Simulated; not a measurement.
# Ca2AlO2: from a guess to a relaxed structure

The task: take a trial cell of Ca2AlO2 to zero force and stress.

Computed with an electronic-structure code (DFT PBE, scalar-relativistic, plane waves, PAW, unless a step's input says otherwise).

### Step 1. Starting point

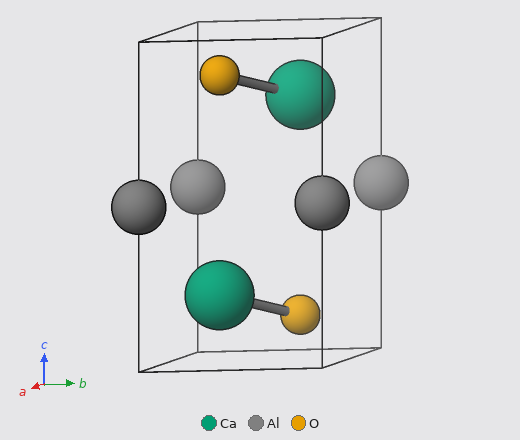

The starting structure, seen slightly off an axis (calcium teal, aluminium grey, oxygen amber). Atoms on the faces are drawn again on the opposite ones.

Structure file:

```xyz
5
Lattice="3.6032 0.0000 0.0000 -1.8016 3.1205 0.0000 0.0000 0.0000 6.3973" Properties=species:S:1:pos:R:3 pbc="T T T"
Ca    0.0000    2.0803    5.0616
Ca    1.8016    1.0402    1.3357
Al    0.0000    0.0000    3.1986
O     0.0000    2.0803    0.8012
O     1.8016    1.0402    5.5961
```

A structure generator made this guess: species swapped into a database cell of Dy2SeO2 (P-3m1, No. 164), with Ca on the Dy sites and Al on the Se sites. Its size is a rough estimate.

### Step 2. Probe: one point on a coarse mesh

input.yaml reads:

```yaml
crystal:
  lattice:
    - [3.60320506, 0.0, 0.0]
    - [-1.80160253, 3.12046712, 0.0]
    - [0.0, 0.0, 6.39727783]
  atoms:
    - { symbol: Ca, position: [0.33333333, 0.66666667, 0.79120404] }
    - { symbol: Ca, position: [0.66666667, 0.33333333, 0.20879596] }
    - { symbol: Al, position: [0.0, 0.0, 0.5] }
    - { symbol: O, position: [0.33333333, 0.66666667, 0.12524197] }
    - { symbol: O, position: [0.66666667, 0.33333333, 0.87475803] }
basis:
  ecutwfc: 420
kpoints:
  mp_grid: { grid: [6, 6, 4] }
hamiltonian:
  xc: pbe
scf:
  occupations: { method: gaussian, width: 0.1 }
  lower_state_search: "off"
output:
  forces: true
  stress: true
  eigenvalues: true
```

On the command line:

```sh
dft run input.yaml --threads 1 --pin off --max-ram 2560MiB --backend cpu --events-out ev --progress --plain --runs-dir out
```

What it wrote, cut to the lines that bear on the results:

```text
Warning: RAYON_NUM_THREADS=1 ignored (pool sized by the plan → 1); use --threads N
[...]
Pseudopotentials: kind: paw
Pseudopotential: Ca, paw, valence charge 10, recommended cutoff 420 eV (normal), Ca.paw
Pseudopotential: Al, paw, valence charge 3, recommended cutoff 420 eV (normal), Al.paw
Pseudopotential: O, paw, valence charge 6, recommended cutoff 420 eV (normal), O.paw
Functional definition: PBE
[...]
Crystal: 5 atoms, lattice volume = 71.929 Å³
Basis set: ecut = 420 eV, 1377 PW (Γ), exchange–correlation on 50×50×90 points (8 copies of the dense FFT grid, shifted against one another)
Bands: 23, of which v1, the nominal top of the filled ones, is band 18 counted from 1 (17 counted from 0)
Symmetry: 12 space group operations
[...]
SCF converged after 7 iterations
Free energy (F): -5307.009055 eV
[...]
E sigma→0 (E₀):  -5307.006952 eV
Entropy (-TS):   -0.004205 eV (-0.841 meV/atom)
Fermi energy:    8.630678 eV
[...]
--- Forces (eV/Å), atoms counted from 1 ---
  atom   1  Ca     0.00000000    -0.00000000     2.13804609
  atom   2  Ca    -0.00000000     0.00000000    -2.13804609
  atom   3  Al    -0.00000000    -0.00000000     0.00000000
  atom   4  O      0.00000000    -0.00000000     2.39897961
  atom   5  O     -0.00000000     0.00000000    -2.39897961
[...]
--- Stress (GPa, compression-positive) ---
       23.592005       0.000000       0.000000
        0.000000      23.592005       0.000000
        0.000000       0.000000      29.048683
  P = ⅓ Tr σ = 25.4109 GPa (254.109 kbar)
--- Band table (eV; the first three rows and the last of 24) ---
[... band rows left out ...]
[...]
```

Run time: 2.7 s. Hardware: 1 thread of Arm Neoverse V1, shared host; peak memory 0.32 GiB.

Read-out: pressure 25.4 GPa, largest force 2.40 eV/Å, gap on this mesh none (metal). A guess like this is first relaxed loosely on the coarse mesh.

### Step 3. Spin check on a coarse mesh

input.yaml, as its differences from that of step 2:

```diff
@@ -9,4 +9,4 @@
     - { symbol: Al, position: [0.0, 0.0, 0.5] }
-    - { symbol: O, position: [0.33333333, 0.66666667, 0.12524197] }
-    - { symbol: O, position: [0.66666667, 0.33333333, 0.87475803] }
+    - { symbol: O, position: [0.33333333, 0.66666667, 0.12524197], spin: 1.0 }
+    - { symbol: O, position: [0.66666667, 0.33333333, 0.87475803], spin: 1.0 }
 basis:
@@ -24 +24,4 @@
   eigenvalues: true
+  populations: true
+magnetization:
+  spin_polarized: true
```

On the command line:

```sh
dft run input.yaml --threads 1 --pin off --max-ram 2560MiB --backend cpu --events-out ev --progress --plain --runs-dir out
```

What it wrote, cut to the lines that bear on the results:

```text
[...]
SCF converged after 16 iterations
Magnetization: -0.0000 μB (17.5000 up, 17.5000 down)
Absolute magnetization: 0.0000 μB (∫|ρ↑−ρ↓|, with the PAW one-centre terms)
Spin contamination: 0.0000 ħ² per cell (⟨S²⟩ above its minimum at these occupations)
[...]
        0.000000      23.592370       0.000000
        0.000000       0.000000      29.048974
  P = ⅓ Tr σ = 25.4112 GPa (254.112 kbar)
--- Band table (eV; the first three rows and the last of 48) ---
[... band rows left out ...]
[...]
--- Löwdin populations: 5 sites ---
  site symbol       q [e]    m [muB]
     0     Ca      8.2582    -0.0000
     1     Ca      8.2582    -0.0000
     2     Al      3.4354    -0.0000
     3      O      7.1466     0.0000
     4      O      7.1466     0.0000
  spilling = 0.021570 (of n_electrons = 35.000000)
```

Run time: 9.9 s. Hardware: 1 thread of Arm Neoverse V1, shared host; peak memory 0.35 GiB.

Per atom:

```
atom  Löwdin electrons
 Ca1              8.26
 Ca2              8.26
 Al3              3.44
  O4              7.15
  O5              7.15
```

The Löwdin counts miss 0.76 of the 35 electrons, which the atomic orbitals do not span, so they are no charges.

The same cell is solved with trial moments on O. The largest site moment that stays is 0.00 μB and the cell's total 0.00 μB. The workflow keeps spin only above 0.25 μB on a site, so the next run goes without spin.

(Part 1 of 3 ends here.)
